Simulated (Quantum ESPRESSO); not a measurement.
## AlP: the gap against the share of exact exchange

How does the gap of AlP depend on the share of exact exchange in a hybrid functional?

Main program and level: Quantum ESPRESSO 7.5; DFT PBE, scalar-relativistic, plane waves, PseudoDojo norm-conserving pseudopotentials, table sr-pbe-0.4.1-standard, in the first sound run; inputs show where later runs differ.

The database entry behind the starting cell differs from later determinations by our own check (0.1 to 0.3 % short, probably kX units), so it need not match the best structure at ambient conditions.

**1. Set-up**

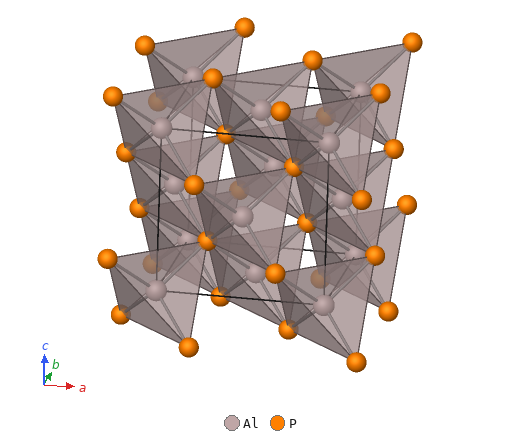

The cell as given, slightly off an axis (aluminium light grey, phosphorus orange). This picture shows the conventional cell, with its axes. Some periodic images of atoms are drawn too.

**2. Ground state**

The semilocal ground state, on a finer mesh, as the point of departure.

The input, scf.in:

```
&CONTROL
  calculation = 'scf'
  prefix      = 'x'
  outdir      = './tmp'
  pseudo_dir  = './pseudo'
  tprnfor     = .true.
  tstress     = .true.
/
&SYSTEM
  ibrav       = 0
  nat         = 2
  ntyp        = 2
  ecutwfc     = 44.0
  occupations = 'fixed'
  nbnd        = 6
/
&ELECTRONS
  conv_thr         = 1.0d-12
  mixing_beta      = 0.7
  electron_maxstep = 100
/
ATOMIC_SPECIES
 Al     26.9815  Al.upf
 P      30.9738  P.upf
CELL_PARAMETERS angstrom
     0.000000000    2.725500000    2.725500000
     2.725500000    0.000000000    2.725500000
     2.725500000    2.725500000    0.000000000
ATOMIC_POSITIONS crystal
 Al     0.000000000   0.000000000   0.000000000
 P      0.750000000   0.750000000   0.750000000
K_POINTS automatic
 8 8 8 0 0 0
```

On the command line:

```console
> OMP_NUM_THREADS=1 mpirun -n 8 pw.x -nk 8 -in scf.in > scf.out
```

Output:

```text
Program PWSCF v.7.5

     This program is part of the open-source Quantum ESPRESSO suite
     for quantum simulation of materials; please cite
         "P. Giannozzi et al., J. Phys.:Condens. Matter 21 395502 (2009);
         "P. Giannozzi et al., J. Phys.:Condens. Matter 29 465901 (2017);
         "P. Giannozzi et al., J. Chem. Phys. 152 154105 (2020);
     in publications or presentations arising from this work. More details at

     Message from routine setup:
     using ibrav=0 with symmetry is DISCOURAGED, use correct ibrav instead

     G-vector sticks info
     --------------------
     sticks:   dense  smooth     PW     G-vecs:    dense   smooth      PW
     Sum         649     649    199                10849    10849    1893

     Using Slab Decomposition

     bravais-lattice index     =            0
     lattice parameter (alat)  =       7.2838  a.u.
     unit-cell volume          =     273.2531 (a.u.)^3
     number of atoms/cell      =            2
     number of atomic types    =            2
     number of electrons       =         8.00
     number of Kohn-Sham states=            6
     kinetic-energy cutoff     =      44.0000  Ry
     charge density cutoff     =     176.0000  Ry
     scf convergence threshold =      1.0E-12
     mixing beta               =       0.7000
     number of iterations used =            8  plain     mixing
     Exchange-correlation= PBE
                           (   1   4   3   4   0   0   0)

     celldm(1)=   7.283834  celldm(2)=   0.000000  celldm(3)=   0.000000
     celldm(4)=   0.000000  celldm(5)=   0.000000  celldm(6)=   0.000000

     crystal axes: (cart. coord. in units of alat)
               a(1) = (   0.000000   0.707107   0.707107 )
               a(2) = (   0.707107   0.000000   0.707107 )
               a(3) = (   0.707107   0.707107   0.000000 )

     reciprocal axes: (cart. coord. in units 2 pi/alat)
               b(1) = ( -0.707107  0.707107  0.707107 )
               b(2) = (  0.707107 -0.707107  0.707107 )
               b(3) = (  0.707107  0.707107 -0.707107 )

     PseudoPot. # 1 for Al read from file:
     ./pseudo/Al.upf
     Pseudo is Norm-conserving + core correction, Zval =  3.0
     Using radial grid of 1876 points,  6 beta functions with:
                l(1) =   0
                l(2) =   0
                l(3) =   1
                l(4) =   1
                l(5) =   2
                l(6) =   2

     PseudoPot. # 2 for P  read from file:
     ./pseudo/P.upf
     Pseudo is Norm-conserving + core correction, Zval =  5.0
     Using radial grid of 1298 points,  6 beta functions with:
                l(1) =   0
                l(2) =   0
                l(3) =   1
                l(4) =   1
                l(5) =   2
                l(6) =   2

     atomic species   valence    mass     pseudopotential
     Al                3.00    26.98150     Al( 1.00)
     P                 5.00    30.97380     P ( 1.00)

     24 Sym. Ops. (no inversion) found

   Cartesian axes

     site n.     atom                  positions (alat units)
         1        Al     tau(   1) = (   0.0000000   0.0000000   0.0000000  )
         2        P      tau(   2) = (   1.0606602   1.0606602   1.0606602  )

     number of k points=    29
                       cart. coord. in units 2pi/alat
        k(    1) = (   0.0000000   0.0000000   0.0000000), wk =   0.0039062
        k(    2) = (   0.0883883   0.0883883  -0.0883883), wk =   0.0312500
        k(    3) = (   0.1767767   0.1767767  -0.1767767), wk =   0.0312500
        k(    4) = (   0.2651650   0.2651650  -0.2651650), wk =   0.0312500
        k(    5) = (  -0.3535534  -0.3535534   0.3535534), wk =   0.0156250
        k(    6) = (   0.1767767   0.0000000   0.0000000), wk =   0.0234375
        k(    7) = (   0.2651650   0.0883883  -0.0883883), wk =   0.0937500
        k(    8) = (   0.3535534   0.1767767  -0.1767767), wk =   0.0937500
        k(    9) = (  -0.2651650  -0.4419417   0.4419417), wk =   0.0937500
        k(   10) = (  -0.1767767  -0.3535534   0.3535534), wk =   0.0937500
        k(   11) = (  -0.0883883  -0.2651650   0.2651650), wk =   0.0937500
        k(   12) = (   0.0000000  -0.1767767   0.1767767), wk =   0.0468750
        k(   13) = (   0.3535534   0.0000000   0.0000000), wk =   0.0234375
        k(   14) = (   0.4419417   0.0883883  -0.0883883), wk =   0.0937500
        k(   15) = (  -0.1767767  -0.5303301   0.5303301), wk =   0.0937500
        k(   16) = (  -0.0883883  -0.4419417   0.4419417), wk =   0.0937500
[...]
k(   22) = (   0.3535534   0.1767767   0.0000000), wk =   0.0937500
        k(   23) = (  -0.2651650  -0.4419417   0.6187184), wk =   0.1875000
        k(   24) = (  -0.1767767  -0.3535534   0.5303301), wk =   0.0937500
        k(   25) = (  -0.1767767  -0.5303301   0.7071068), wk =   0.0937500
        k(   26) = (  -0.0883883  -0.4419417   0.6187184), wk =   0.1875000
        k(   27) = (   0.0000000  -0.3535534   0.5303301), wk =   0.0937500
        k(   28) = (  -0.7071068   0.1767767  -0.0000000), wk =   0.0468750
        k(   29) = (  -0.7071068   0.3535534   0.0000000), wk =   0.0234375

     Dense  grid:    10849 G-vectors     FFT dimensions: (  32,  32,  32)

     Initial potential from superposition of free atoms

     starting charge       7.9974, renormalised to       8.0000
     Starting wfcs are    8 randomized atomic wfcs

     per-process dynamical memory:    12.1 Mb

     Self-consistent Calculation

     iteration #  1     ecut=    44.00 Ry     beta= 0.70
     Davidson diagonalization with overlap
     ethr =  1.00E-02,  avg # of iterations =  4.0

     total energy              =     -18.55412605 Ry
     estimated scf accuracy    <       0.09131378 Ry

     iteration #  2     ecut=    44.00 Ry     beta= 0.70
     Davidson diagonalization with overlap
     ethr =  1.14E-03,  avg # of iterations =  2.0

     total energy              =     -18.57515469 Ry
     estimated scf accuracy    <       0.01114281 Ry

     iteration #  3     ecut=    44.00 Ry     beta= 0.70
     Davidson diagonalization with overlap
     ethr =  1.39E-04,  avg # of iterations =  3.6

     total energy              =     -18.57665920 Ry
     estimated scf accuracy    <       0.00055344 Ry

     iteration #  4     ecut=    44.00 Ry     beta= 0.70
     Davidson diagonalization with overlap
     ethr =  6.92E-06,  avg # of iterations =  4.7

     total energy              =     -18.57677019 Ry
     estimated scf accuracy    <       0.00010749 Ry

     iteration #  5     ecut=    44.00 Ry     beta= 0.70
     Davidson diagonalization with overlap
     ethr =  1.34E-06,  avg # of iterations =  3.1

     total energy              =     -18.57680079 Ry
     estimated scf accuracy    <       0.00002869 Ry

     iteration #  6     ecut=    44.00 Ry     beta= 0.70
     Davidson diagonalization with overlap
     ethr =  3.59E-07,  avg # of iterations =  2.1

     total energy              =     -18.57680460 Ry
     estimated scf accuracy    <       0.00000039 Ry

     iteration #  7     ecut=    44.00 Ry     beta= 0.70
     Davidson diagonalization with overlap
     ethr =  4.93E-09,  avg # of iterations =  3.9

     total energy              =     -18.57680504 Ry
     estimated scf accuracy    <       0.00000010 Ry

     iteration #  8     ecut=    44.00 Ry     beta= 0.70
     Davidson diagonalization with overlap
     ethr =  1.22E-09,  avg # of iterations =  1.7

     total energy              =     -18.57680504 Ry
     estimated scf accuracy    <       0.00000001 Ry

     iteration #  9     ecut=    44.00 Ry     beta= 0.70
     Davidson diagonalization with overlap
     ethr =  1.80E-10,  avg # of iterations =  2.2

     total energy              =     -18.57680504 Ry
     estimated scf accuracy    <          1.0E-10 Ry

     iteration # 10     ecut=    44.00 Ry     beta= 0.70
     Davidson diagonalization with overlap
     ethr =  1.29E-12,  avg # of iterations =  5.6

     total energy              =     -18.57680504 Ry
     estimated scf accuracy    <          2.7E-10 Ry

     iteration # 11     ecut=    44.00 Ry     beta= 0.70
     Davidson diagonalization with overlap
     ethr =  1.29E-12,  avg # of iterations =  2.4

     total energy              =     -18.57680504 Ry
     estimated scf accuracy    <          6.1E-12 Ry

     iteration # 12     ecut=    44.00 Ry     beta= 0.70
     Davidson diagonalization with overlap
     ethr =  1.00E-13,  avg # of iterations =  1.6

     total energy              =     -18.57680504 Ry
     estimated scf accuracy    <          1.2E-12 Ry

     iteration # 13     ecut=    44.00 Ry     beta= 0.70
     Davidson diagonalization with overlap
     ethr =  1.00E-13,  avg # of iterations =  1.0

     End of self-consistent calculation

          k = 0.0000 0.0000 0.0000 (  1363 PWs)   bands (ev):

    -6.4580   5.0792   5.0792   5.0792   8.4054   9.6444

          k = 0.0884 0.0884-0.0884 (  1357 PWs)   bands (ev):

    -6.2847   3.8531   4.9303   4.9303   8.8086   9.9287

          k = 0.1768 0.1768-0.1768 (  1351 PWs)   bands (ev):

    -5.7971   1.8952   4.6346   4.6346   8.4202  10.2322

          k = 0.2652 0.2652-0.2652 (  1350 PWs)   bands (ev):

    -5.1410   0.2449   4.3982   4.3982   8.0430  10.0397

          k =-0.3536-0.3536 0.3536 (  1350 PWs)   bands (ev):

    -4.7686  -0.4713   4.3125   4.3125   7.9072   9.8958

          k = 0.1768 0.0000 0.0000 (  1355 PWs)   bands (ev):

    -6.2266   3.9676   4.6044   4.6044   9.0317   9.4990

          k = 0.2652 0.0884-0.0884 (  1346 PWs)   bands (ev):

    -5.8414   2.4570   4.2344   4.3053   8.8146   9.8781

          k = 0.3536 0.1768-0.1768 (  1339 PWs)   bands (ev):

    -5.2252   0.7878   3.8611   4.0247   8.5948   9.9800

          k =-0.2652-0.4419 0.4419 (  1350 PWs)   bands (ev):

    -4.7008  -0.2588   3.4892   4.0424   8.5008   9.7796

          k =-0.1768-0.3536 0.3536 (  1359 PWs)   bands (ev):

    -4.8319  -0.0167   3.3381   4.2724   8.6678   9.8848

          k =-0.0884-0.2652 0.2652 (  1348 PWs)   bands (ev):

    -5.4477   1.3096   3.4867   4.6304   9.0356  10.2114

          k = 0.0000-0.1768 0.1768 (  1365 PWs)   bands (ev):

    -6.0052   2.8884   4.0651   4.9344   9.3473   9.8085

          k = 0.3536 0.0000 0.0000 (  1355 PWs)   bands (ev):

    -5.5697   2.1854   3.7836   3.7836   7.9440   9.1673

          k = 0.4419 0.0884-0.0884 (  1345 PWs)   bands (ev):

    -5.0478   1.0979   3.1769   3.5195   7.8354   9.0709

          k =-0.1768-0.5303 0.5303 (  1348 PWs)   bands (ev):

    -4.5040   0.1641   2.4046   3.5229   7.8705  10.3951

          k =-0.0884-0.4419 0.4419 (  1339 PWs)   bands (ev):

    -4.4183   0.0600   1.9706   3.7895   8.2048  11.2468

          k = 0.0000-0.3536 0.3536 (  1340 PWs)   bands (ev):

[...]
k = 0.5303-0.0000 0.0000 (  1359 PWs)   bands (ev):

[...]
k =-0.0884-0.6187 0.6187 (  1343 PWs)   bands (ev):

[...]
k = 0.0000-0.5303 0.5303 (  1350 PWs)   bands (ev):

[...]
k =-0.7071 0.0000 0.0000 (  1362 PWs)   bands (ev):

[...]
k = 0.3536 0.1768 0.0000 (  1343 PWs)   bands (ev):

[...]
k =-0.2652-0.4419 0.6187 (  1346 PWs)   bands (ev):

[...]
k =-0.1768-0.3536 0.5303 (  1356 PWs)   bands (ev):

[...]
k =-0.1768-0.5303 0.7071 (  1339 PWs)   bands (ev):

    -4.5517   0.4641   2.5627   3.0783   8.0757   8.9964

          k =-0.0884-0.4419 0.6187 (  1347 PWs)   bands (ev):

    -4.1925   0.1151   1.8763   2.9097   8.4698  10.3387

          k = 0.0000-0.3536 0.5303 (  1342 PWs)   bands (ev):

    -4.3174   0.2504   1.7220   3.2368   8.9335  10.7164

          k =-0.7071 0.1768-0.0000 (  1350 PWs)   bands (ev):

    -4.0771  -0.0770   2.4150   2.5618   7.7282   8.6736

          k =-0.7071 0.3536 0.0000 (  1348 PWs)   bands (ev):

    -4.0517   0.1502   1.8888   2.2483   9.4018  11.0377

     highest occupied, lowest unoccupied level (ev):     5.0792    6.6454

!    total energy              =     -18.57680504 Ry
     estimated scf accuracy    <          2.1E-13 Ry

     The total energy is the sum of the following terms:
     one-electron contribution =       3.36093052 Ry
     hartree contribution      =       1.83778621 Ry
     xc contribution           =      -6.30681122 Ry
     ewald contribution        =     -17.46871055 Ry

     convergence has been achieved in  13 iterations

     Forces acting on atoms (cartesian axes, Ry/au):

     atom    1 type  1   force =    -0.00000000   -0.00000000    0.00000000
     atom    2 type  2   force =    -0.00000000   -0.00000000    0.00000000

     Total force =     0.000000     Total SCF correction =     0.000000

     Computing stress (Cartesian axis) and pressure

          total   stress  (Ry/bohr**3)                   (kbar)     P=       26.68
   0.00018138   0.00000000   0.00000000           26.68        0.00        0.00
   0.00000000   0.00018138  -0.00000000            0.00       26.68       -0.00
   0.00000000  -0.00000000   0.00018138            0.00       -0.00       26.68

     Writing all to output data dir ./tmp/x.save/ :
     XML data file, charge density, pseudopotentials, collected wavefunctions

   JOB DONE.
```

Run time: 1.9 s. Hardware: 8 MPI ranks of AMD EPYC 9B14 (Zen 4), shared host; peak memory 0.08 GiB.

Numbers from this step:

```
free energy                  : -252.7503 eV
energy per atom              : -126.3752 eV
volume per atom              : 20.25 Å³
pressure                     : 2.668 GPa
gap on the ground-state mesh : 1.566 eV
```

At this level the gap is 1.57 eV on the k-mesh of the self-consistent run, which can miss the band edges.

(Part 1 of 3 ends here.)

[Launcher and loader lines and one remark on files are left out of these logs.]

[Logs are printed without paths, hosts, clocks, repeated set-up lines and the standing remarks that a program may print on its own settings, such as how far it seeks lower states.]

[Hosts, paths, dates, database ids (printed as entryN), source tags and the programs' standing remarks are cut or masked in the printed files.]
